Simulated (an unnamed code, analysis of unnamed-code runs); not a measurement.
# Al2HgS4 (Fd-3m), nudged elastic band: S_i by the interstitialcy path (q = 0), part 3 of 4

Aim: the barrier of one jump in Al2HgS4 (Fd-3m) at charge 0: S_i by the interstitialcy path. The model is a cell of 56 host atoms with 1 S put in; S is the atom that moves.

unnamed code; plane-wave PAW DFT, PBEsol; nudged elastic band between two relaxed defect structures.

So far. Step 2 (Relaxation of the start point, charge 0): Among the atoms that came to bonding distance: S47–S57 2.01 Å (from 2.30). Step 3 (Relaxation of the end point, charge 0): Among the atoms that came to bonding distance: S28–S56 2.04 Å (from 2.29).

### 4. Nudged elastic band, charge 0

5 movable images are laid between the ends on a pair-potential path, which keeps atoms from colliding in the first guess. Each image feels the true force across the path and a spring force along it. The highest image is set to climb to the top of the path.

This step: plane-wave PAW DFT, PBEsol; nudged elastic band between two relaxed defect structures.

Contents of q0.neb/input.yaml:

```yaml
crystal:
  lattice:
    - [10.26848269, 0.0, 0.0]
    - [0.0, 10.26848269, 0.0]
    - [0.0, 0.0, 10.26848269]
  atoms:
    - { symbol: Al, position: [0.12967953, 0.37733777, 0.37163801] }
    - { symbol: Al, position: [0.12492385, 0.87651474, 0.8737955] }
    - { symbol: Al, position: [0.61742556, 0.36584306, 0.88989146] }
    - { symbol: Al, position: [0.63101671, 0.88279253, 0.37201371] }
    - { symbol: Al, position: [0.37411365, 0.11878508, 0.37939854] }
    - { symbol: Al, position: [0.37483013, 0.62332006, 0.88407573] }
    - { symbol: Al, position: [0.87319779, 0.12795516, 0.87596606] }
    - { symbol: Al, position: [0.89000024, 0.63247082, 0.37108978] }
    - { symbol: Al, position: [0.37283665, 0.37586369, 0.1314892] }
    - { symbol: Al, position: [0.37555443, 0.87286503, 0.6272505] }
    - { symbol: Al, position: [0.89205822, 0.38612185, 0.62144807] }
    - { symbol: Al, position: [0.87642786, 0.88121749, 0.12168286] }
    - { symbol: Al, position: [0.12413695, 0.12936266, 0.12678744] }
    - { symbol: Al, position: [0.134075, 0.632934, 0.62415524] }
    - { symbol: Al, position: [0.62029812, 0.11459801, 0.63385698] }
    - { symbol: Al, position: [0.63065993, 0.63065024, 0.12111526] }
    - { symbol: Hg, position: [0.25226621, 0.25009899, 0.75543683] }
    - { symbol: Hg, position: [0.25328812, 0.76161177, 0.24547153] }
    - { symbol: Hg, position: [0.75550077, 0.25468065, 0.26147139] }
    - { symbol: Hg, position: [0.75446875, 0.74439425, 0.75361947] }
    - { symbol: Hg, position: [-0.0061923, 0.00635137, 0.5052276] }
    - { symbol: Hg, position: [-0.00507731, 0.496674, -0.0073121] }
    - { symbol: Hg, position: [0.49084714, -0.00419416, 0.00406831] }
    - { symbol: Hg, position: [0.46999262, 0.54098773, 0.45469484] }
    - { symbol: S, position: [0.38247775, 0.10015757, 0.61434643] }
    - { symbol: S, position: [0.3934808, 0.61309316, 0.11596659] }
    - { symbol: S, position: [0.88939974, 0.11582, 0.11146517] }
    - { symbol: S, position: [0.90835487, 0.62702753, 0.60539424] }
    - { symbol: S, position: [0.12077453, 0.39336836, 0.6102236] }
    - { symbol: S, position: [0.1107976, 0.89393598, 0.10827682] }
    - { symbol: S, position: [0.61110913, 0.39104809, 0.11936813] }
    - { symbol: S, position: [0.61344733, 0.88427942, 0.61063582] }
    - { symbol: S, position: [0.107845, 0.11230932, 0.89047537] }
    - { symbol: S, position: [0.12253976, 0.61465042, 0.38728024] }
    - { symbol: S, position: [0.60976261, 0.11464363, 0.39522398] }
    - { symbol: S, position: [0.60962843, 0.6056377, 0.8895211] }
    - { symbol: S, position: [0.38106262, 0.38915024, 0.90503207] }
    - { symbol: S, position: [0.39539292, 0.88858461, 0.39142509] }
    - { symbol: S, position: [0.90395827, 0.39787201, 0.38414884] }
    - { symbol: S, position: [0.89143137, 0.89284391, 0.88803605] }
    - { symbol: S, position: [0.35952178, 0.13981923, 0.14506399] }
    - { symbol: S, position: [0.36452245, 0.64145505, 0.64321536] }
    - { symbol: S, position: [0.85307596, 0.15184033, 0.63924936] }
    - { symbol: S, position: [0.86706707, 0.64515047, 0.13670468] }
    - { symbol: S, position: [0.13896131, 0.36446452, 0.13866032] }
    - { symbol: S, position: [0.14116794, 0.86716614, 0.64026325] }
    - { symbol: S, position: [0.56129502, 0.33407125, 0.67051075] }
    - { symbol: S, position: [0.64288894, 0.86653398, 0.1370308] }
    - { symbol: S, position: [0.14054554, 0.14093004, 0.36312638] }
    - { symbol: S, position: [0.14154607, 0.64078427, 0.86145774] }
    - { symbol: S, position: [0.63975417, 0.13054555, 0.87133506] }
    - { symbol: S, position: [0.64880182, 0.65365738, 0.35104541] }
    - { symbol: S, position: [0.35986906, 0.35645121, 0.36220429] }
    - { symbol: S, position: [0.35914141, 0.85698316, 0.86164325] }
    - { symbol: S, position: [0.8516928, 0.36208123, 0.85444396] }
    - { symbol: S, position: [0.86562291, 0.86631886, 0.35666803] }
    - { symbol: S, position: [0.68465564, 0.46014217, 0.58555366] }
basis:
  ecutwfc: 420
  xc_grid: 2
hamiltonian:
  xc: pbesol
kpoints:
  mp_grid: { grid: [1, 1, 1], shift: [0.25, 0.25, 0.25] }
scf:
  occupations: { method: fixed }
  max_iter: 120
output:
  forces: true
neb:
  images: 5
  f_tol: 0.04
  climbing: true
  initial_path: idpp
  max_iterations: 45
  order_check: true
  final_atoms:
    - { symbol: Al, position: [0.13176543, 0.37205361, 0.3803064] }
    - { symbol: Al, position: [0.13301136, 0.86966913, 0.88485568] }
[... 5 atom lines left out ...]
    - { symbol: Al, position: [0.87989692, 0.60852285, 0.38660348] }
[... 2 atom lines left out ...]
    - { symbol: Al, position: [0.87943047, 0.36710124, 0.63594018] }
[... 8 atom lines left out ...]
    - { symbol: Hg, position: [0.75130066, 0.75190631, 0.75070094] }
[... 3 atom lines left out ...]
    - { symbol: Hg, position: [0.50619918, 0.50211889, 0.49913743] }
[... 3 atom lines left out ...]
    - { symbol: S, position: [0.90553574, 0.81072335, 0.46981484] }
[... 3 atom lines left out ...]
    - { symbol: S, position: [0.61331964, 0.89020618, 0.60787875] }
[... 3 atom lines left out ...]
    - { symbol: S, position: [0.61565829, 0.60876982, 0.89402244] }
[... 2 atom lines left out ...]
    - { symbol: S, position: [0.89428741, 0.38103023, 0.39880639] }
[... 7 atom lines left out ...]
    - { symbol: S, position: [0.64233477, 0.35959196, 0.64341021] }
[... 4 atom lines left out ...]
    - { symbol: S, position: [0.64594401, 0.64775838, 0.36522885] }
[... 2 atom lines left out ...]
    - { symbol: S, position: [0.86336683, 0.35730835, 0.86847688] }
[... 1 atom line left out ...]
    - { symbol: S, position: [0.89677861, 0.59358009, 0.63246433] }
```

Launch:

```console
$ dft run input.yaml --threads 32 --pin off --max-ram 84787MiB --backend cuda --events-out ev --progress --plain --runs-dir out --max-vram 78GiB
```

Numbers of over 12 decimals in the logs are rounded to 6 here.

The program printed:

```text
[...]
Warning: neb: disabling space-group detection — the band's intermediate images generally break the endpoint symmetry, so the full k-mesh is solved, and no spatial operation symmetrises the density, except that a semilocal band can use its path's symmetry [...]
[...]
parallel-image band execution: 3 concurrent image workers
NEB image 0
[...]
Crystal: 57 atoms, lattice volume = 1082.727 Å³
Basis set: ecut = 420 eV, 21247 PW (Γ), exchange–correlation on 144×144×144 points (8 copies of the dense FFT grid, shifted against one another)
Bands: 260, of which v1, the nominal top of the filled ones, is band 203 counted from 1 (202 counted from 0)
Symmetry: 1 space group operations
k-points: 1
[...]
SCF iter   1: F=—  HF=-146986.040944 eV  |F-HF|=—  |Δ(HF+E_count)|=         —  Δρ=4.93e-3  dr2=3.87e-1  ethr=1.77e-3  ⟨swp⟩=5.0  Hψ=808  notcnv=0  defer=55
[...]
SCF iter   2: F=—  HF=-146985.940749 eV  |F-HF|=—  |Δ(HF+E_count)|=   1.00e-1  Δρ=2.23e-3  dr2=7.60e-2  ethr=9.53e-5  ⟨swp⟩=2.0  Hψ=438  notcnv=0  defer=55
[...]
SCF iter   8: F=-146985.930220 eV  HF=-146985.930220 eV  |F-HF|=4.28e-9  |Δ(HF+E_count)|=   1.54e-7  Δρ=1.11e-6  dr2=2.07e-8  ethr=2.46e-11  ⟨swp⟩=4.0  Hψ=765  notcnv=0
SCF 1 converged in 8 iterations: F = -146985.930220 eV  dr2 = 2.07e-8
[...]
NSCF: frozen V_eff on 1 k-points
NEB image 6
[...]
SCF 2 converged in 8 iterations: F = -146985.728367 eV  dr2 = 1.70e-8
[...]
NEB end point (image 0): max|allowed force component| = 8.948e-3 eV/Å (the criterion of neb.relax_end_points is 1.000e-2)
NEB end point (image 6): max|allowed force component| = 1.891e-2 eV/Å (the criterion of neb.relax_end_points is 1.000e-2)
NEB image 1
[...]
SCF 3 converged in 8 iterations: F = -146985.442310 eV  dr2 = 3.23e-8
NEB image 2
[...]
SCF 4 converged in 8 iterations: F = -146984.461822 eV  dr2 = 6.12e-8
NEB image 3
[...]
SCF 5 converged in 9 iterations: F = -146983.433213 eV  dr2 = 1.04e-8
[...]
SCF 11 converged in 8 iterations: F = -146984.343650 eV  dr2 = 4.88e-8
[...]
SCF 17 converged in 8 iterations: F = -146985.408544 eV  dr2 = 1.06e-8
[...]
SCF 23 converged in 7 iterations: F = -146985.717916 eV  dr2 = 8.39e-9
[...]
SCF 29 converged in 7 iterations: F = -146985.748254 eV  dr2 = 1.66e-8
[...]
SCF 35 converged in 7 iterations: F = -146985.844630 eV  dr2 = 6.92e-8
[...]
SCF 41 converged in 8 iterations: F = -146985.564206 eV  dr2 = 1.78e-8
[...]
SCF 47 converged in 7 iterations: F = -146985.621142 eV  dr2 = 8.73e-9
[...]
SCF 53 converged in 6 iterations: F = -146985.677548 eV  dr2 = 5.08e-8
[...]
SCF 59 converged in 7 iterations: F = -146985.908198 eV  dr2 = 3.33e-8
[...]
SCF 65 converged in 6 iterations: F = -146985.845659 eV  dr2 = 8.23e-8
[...]
SCF 71 converged in 5 iterations: F = -146985.902445 eV  dr2 = 4.51e-8
[...]
SCF 77 converged in 4 iterations: F = -146985.628732 eV  dr2 = 5.47e-8
[...]
SCF 83 converged in 4 iterations: F = -146985.628729 eV  dr2 = 7.38e-10
[...]
SCF 89 converged in 8 iterations: F = -146985.588297 eV  dr2 = 1.33e-9
[...]
SCF 95 converged in 8 iterations: F = -146985.594384 eV  dr2 = 1.43e-9
[...]
SCF 101 converged in 8 iterations: F = -146985.862728 eV  dr2 = 8.68e-9
[...]
SCF 107 converged in 8 iterations: F = -146985.630930 eV  dr2 = 1.02e-8
[...]
SCF 113 converged in 7 iterations: F = -146985.815050 eV  dr2 = 5.46e-8
[...]
SCF 119 converged in 8 iterations: F = -146985.601171 eV  dr2 = 1.89e-8
[...]
SCF 125 converged in 8 iterations: F = -146985.863540 eV  dr2 = 4.00e-8
[...]
SCF 131 converged in 8 iterations: F = -146985.654841 eV  dr2 = 2.56e-8
[...]
- [0.0, 10.26848269, 0.0]
    - [0.0, 0.0, 10.26848269]
  atoms:
    - { symbol: Al, position: [0.133438, 0.372847, 0.380738] }
    - { symbol: Al, position: [0.132590, 0.873784, 0.880769] }
    - { symbol: Al, position: [0.627238, 0.371959, 0.878790] }
    - { symbol: Al, position: [0.623036, 0.880550, 0.369223] }
    - { symbol: Al, position: [0.374812, 0.127216, 0.377945] }
    - { symbol: Al, position: [0.378419, 0.623993, 0.880649] }
    - { symbol: Al, position: [0.876307, 0.124368, 0.878765] }
    - { symbol: Al, position: [0.875501, 0.603266, 0.358218] }
    - { symbol: Al, position: [0.376427, 0.376327, 0.129833] }
    - { symbol: Al, position: [0.377885, 0.874045, 0.628697] }
    - { symbol: Al, position: [0.878293, 0.371075, 0.636088] }
    - { symbol: Al, position: [0.875212, 0.880722, 0.123973] }
    - { symbol: Al, position: [0.125507, 0.125511, 0.124402] }
    - { symbol: Al, position: [0.129219, 0.616878, 0.633381] }
    - { symbol: Al, position: [0.620754, 0.126014, 0.626421] }
    - { symbol: Al, position: [0.620197, 0.627257, 0.125697] }
    - { symbol: Hg, position: [0.257552, 0.251021, 0.759604] }
    - { symbol: Hg, position: [0.248230, 0.748859, 0.260458] }
    - { symbol: Hg, position: [0.749151, 0.252811, 0.254998] }
    - { symbol: Hg, position: [0.739044, 0.763783, 0.765625] }
    - { symbol: Hg, position: [0.021369, 0.014869, 0.520826] }
    - { symbol: Hg, position: [0.004593, 0.498023, 0.000411] }
    - { symbol: Hg, position: [0.495687, 0.004197, 0.000431] }
    - { symbol: Hg, position: [0.505331, 0.502428, 0.500081] }
    - { symbol: S, position: [0.387146, 0.109580, 0.613777] }
    - { symbol: S, position: [0.387057, 0.610746, 0.114790] }
    - { symbol: S, position: [0.888638, 0.115799, 0.110455] }
    - { symbol: S, position: [0.879078, 0.763787, 0.502171] }
    - { symbol: S, position: [0.114220, 0.381133, 0.615287] }
    - { symbol: S, position: [0.111519, 0.889937, 0.115158] }
    - { symbol: S, position: [0.611531, 0.390427, 0.112996] }
    - { symbol: S, position: [0.608464, 0.890577, 0.609248] }
    - { symbol: S, position: [0.112927, 0.108187, 0.891176] }
    - { symbol: S, position: [0.113632, 0.599939, 0.395410] }
    - { symbol: S, position: [0.603894, 0.115843, 0.390668] }
    - { symbol: S, position: [0.610383, 0.607539, 0.892834] }
    - { symbol: S, position: [0.393698, 0.389913, 0.896056] }
    - { symbol: S, position: [0.389891, 0.891476, 0.392290] }
    - { symbol: S, position: [0.892323, 0.383733, 0.399518] }
    - { symbol: S, position: [0.895902, 0.891248, 0.892514] }
    - { symbol: S, position: [0.360791, 0.141661, 0.142342] }
    - { symbol: S, position: [0.364492, 0.637356, 0.643975] }
    - { symbol: S, position: [0.858962, 0.138613, 0.644862] }
    - { symbol: S, position: [0.862839, 0.644900, 0.138005] }
    - { symbol: S, position: [0.141511, 0.360324, 0.144236] }
    - { symbol: S, position: [0.147551, 0.857448, 0.646360] }
    - { symbol: S, position: [0.641905, 0.361477, 0.644100] }
    - { symbol: S, position: [0.638441, 0.861743, 0.134098] }
    - { symbol: S, position: [0.142708, 0.140996, 0.360393] }
    - { symbol: S, position: [0.148754, 0.639368, 0.869628] }
    - { symbol: S, position: [0.640164, 0.138680, 0.861767] }
    - { symbol: S, position: [0.638587, 0.642947, 0.354404] }
    - { symbol: S, position: [0.365350, 0.360348, 0.363623] }
    - { symbol: S, position: [0.365244, 0.857629, 0.863686] }
    - { symbol: S, position: [0.862139, 0.355633, 0.869754] }
    - { symbol: S, position: [0.849816, 0.917775, 0.349427] }
    - { symbol: S, position: [0.902148, 0.596404, 0.662838] }
```

Wall time 39 s (1 × NVIDIA GB200 with 32 threads of Arm Neoverse V2, shared host); peak memory 1.9 GiB.

Reading the cycles: dr2 is the Hartree energy of the density residual (eV), the measure of convergence; HF is the Harris–Foulkes estimate of the energy, which meets the free energy F at convergence.

The path, image by image:

```csv
image,path (Å),energy (eV),"S57: x, y, z (Å)"
0,0.000,0.0000,"7.030, 4.725, 6.013"
1,1.204,0.2691,"7.580, 5.163, 6.411"
2,2.407,0.0099,"8.038, 5.777, 6.702"
3,3.611,0.0950,"8.854, 5.765, 7.430"
4,4.815,0.0267,"9.407, 6.003, 7.071"
5,6.019,0.3015,"9.264, 6.124, 6.806"
6,7.032,0.2019,"9.209, 6.095, 6.494"
```

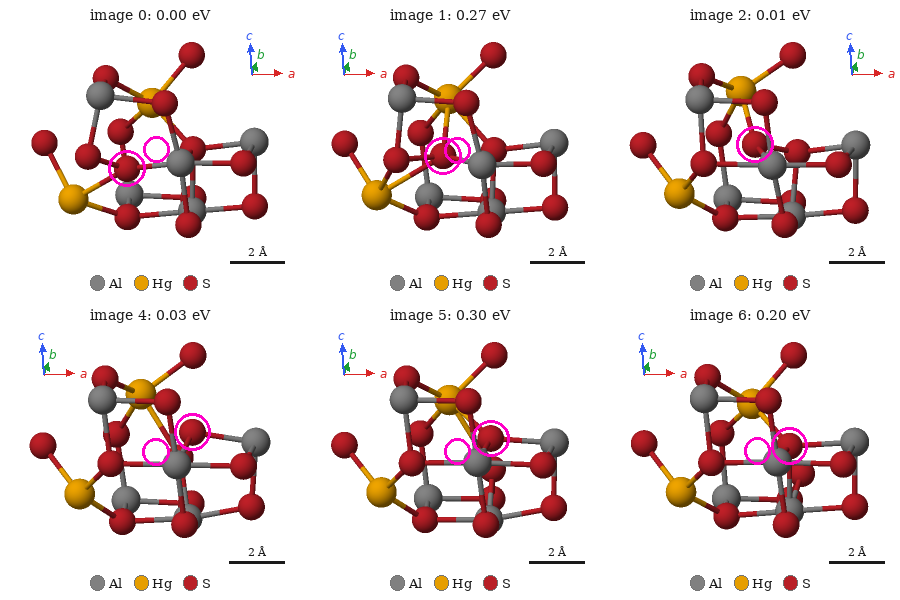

Images along the path; S57 is ringed. A ring with no atom in it marks the middle of the ideal hop.

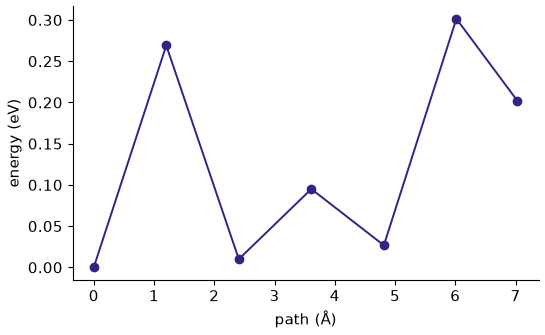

Energy along the path.

Read from the output:

```yaml
free_energy: -146985.6287 eV
barrier_forward: 0.3015 eV
barrier_backward: 0.09964 eV
end_less_start: 0.2019 eV
hop_length: 2.618 Å
```

Track of the atom that was set to move:

```csv
image,x (Å),y (Å),z (Å),nearest neighbour,distance (Å)
0,7.03,4.725,6.013,S,2.01
1,7.58,5.163,6.411,Al,2.221
2,8.038,5.777,6.702,S,2.024
3,8.854,5.765,7.43,S,2.061
4,9.407,6.003,7.071,S,2.032
5,9.264,6.124,6.806,Al,2.343
6,9.209,6.095,6.494,Al,2.333
```

The band met its tolerance of 0.04 eV/Å after 16 iterations, with image 5 on top (the start counts as 0). S57, which moves farthest between the ends, has 1 S at 2.01 Å and 1 Al at 2.29 Å nearest at the start and 2 Al at 2.34 Å, 1 S at 2.39 Å and 1 Hg at 2.62 Å at the top. The path has 3 maxima, and only the highest was climbed; it lies 0.27 eV above the dip at image 4. In at least one step between neighbouring images a covalent bond changes partner or an atom goes far. The images sample such a step coarsely, so the top may lie higher.

### 5. Single point at the start point, PBEsol, denser k-mesh

Three single points on a mesh of more k-points (start, top, end) test the sampling. The start is shown; top and end are run alike.

This step: plane-wave PAW DFT, PBEsol; single point of a defect supercell on a structure of the PBEsol path.

Contents of q0.start.mesh/input.yaml:

```yaml
crystal:
  lattice:
    - [10.26848269, 0.0, 0.0]
    - [0.0, 10.26848269, 0.0]
    - [0.0, 0.0, 10.26848269]
  atoms:
    - { symbol: Al, position: [0.12967953, 0.37733777, 0.37163801] }
    - { symbol: Al, position: [0.12492385, 0.87651474, 0.8737955] }
[... 5 atom lines left out ...]
    - { symbol: Al, position: [0.89000024, 0.63247082, 0.37108978] }
[... 2 atom lines left out ...]
    - { symbol: Al, position: [0.89205822, 0.38612185, 0.62144807] }
[... 8 atom lines left out ...]
    - { symbol: Hg, position: [0.75446875, 0.74439425, 0.75361947] }
[... 3 atom lines left out ...]
    - { symbol: Hg, position: [0.46999262, 0.54098773, 0.45469484] }
[... 3 atom lines left out ...]
    - { symbol: S, position: [0.90835487, 0.62702753, 0.60539424] }
[... 3 atom lines left out ...]
    - { symbol: S, position: [0.61344733, 0.88427942, 0.61063582] }
[... 3 atom lines left out ...]
    - { symbol: S, position: [0.60962843, 0.6056377, 0.8895211] }
[... 2 atom lines left out ...]
    - { symbol: S, position: [0.90395827, 0.39787201, 0.38414884] }
[... 7 atom lines left out ...]
    - { symbol: S, position: [0.56129502, 0.33407125, 0.67051075] }
[... 4 atom lines left out ...]
    - { symbol: S, position: [0.64880182, 0.65365738, 0.35104541] }
[... 2 atom lines left out ...]
    - { symbol: S, position: [0.8516928, 0.36208123, 0.85444396] }
[... 1 atom line left out ...]
    - { symbol: S, position: [0.68465564, 0.46014217, 0.58555366] }
basis:
  ecutwfc: 420
  xc_grid: 2
hamiltonian:
  xc: pbesol
kpoints:
  mp_grid: { grid: [2, 2, 2], shift: [0.5, 0.5, 0.5] }
scf:
  occupations: { method: fixed }
  max_iter: 120
output:
  forces: true
  eigenvalues: true
checkpoint:
  write: "../q0.start.mesh.run"
  compress: false
  write_wavefunctions: false
  write_every: 100000
```

The program printed:

```text
[...]
Crystal: 57 atoms, lattice volume = 1082.727 Å³
Basis set: ecut = 420 eV, 21247 PW (Γ), exchange–correlation on 144×144×144 points (8 copies of the dense FFT grid, shifted against one another)
Bands: 260, of which v1, the nominal top of the filled ones, is band 203 counted from 1 (202 counted from 0)
Symmetry: 1 space group operations
[...]
k-points: 4 of 8 (time reversal used)
[...]
SCF iter   1: F=—  HF=-146985.874372 eV  |F-HF|=—  |Δ(HF+E_count)|=         —  Δρ=4.65e-3  dr2=3.63e-1  ethr=1.77e-3  ⟨swp⟩=6.0  Hψ=4022  notcnv=0  defer=216
[...]
SCF iter   3: F=—  HF=-146985.768300 eV  |F-HF|=—  |Δ(HF+E_count)|=   1.11e-2  Δρ=4.45e-4  dr2=2.61e-3  ethr=1.70e-5  ⟨swp⟩=2.0  Hψ=1522  notcnv=0  defer=120
automatic band count: iteration 3 solves 235 bands in place of 260: the levels show a gap, and the empty bands left out lie too high to hold charge; the band table lists the bands solved (type scf.n_extra_bands for more)
SCF iter   4: F=—  HF=-146985.771269 eV  |F-HF|=—  |Δ(HF+E_count)|=   2.97e-3  Δρ=1.07e-4  dr2=1.93e-4  ethr=6.43e-7  ⟨swp⟩=2.0  Hψ=1522  notcnv=0  defer=120
[...]
SCF iter   8: F=-146985.770593 eV  HF=-146985.770593 eV  |F-HF|=7.57e-10  |Δ(HF+E_count)|=   9.90e-8  Δρ=8.11e-7  dr2=1.39e-8  ethr=2.46e-11  ⟨swp⟩=15.2  Hψ=4694  notcnv=0
SCF 1 converged in 8 iterations: F = -146985.770593 eV  dr2 = 1.39e-8
[...]
SCF converged after 8 iterations
[...]
```

Wall time 1.6 s (1 × NVIDIA GB200 with 32 threads); peak memory 1.2 GiB; 4.1 s of CPU time.

This step gave:

```yaml
free_energy: -146985.7706 eV
```

### 6. Barrier from single points, PBEsol, denser k-mesh

Analysis of the runs above: barrier from PBEsol single points on the PBEsol path.

It gives:

* barrier forward: 0.2039 eV
* barrier backward: 0.1955 eV
* end less start: 0.008442 eV

This gives 0.204 eV against the band's 0.301 eV (backward 0.195 against 0.100 eV). This mesh holds only the band's own point and its sign variants, so it tests the average over those and no finer sampling.

(Continued in part 4 of 4.)

[Logs are printed without paths, hosts, clocks, repeated set-up lines and the standing remarks that a program may print on its own settings, such as how far it seeks lower states.]

[Hosts, paths, dates, database ids (printed as entryN), source tags and the programs' standing remarks are cut or masked in the printed files.]
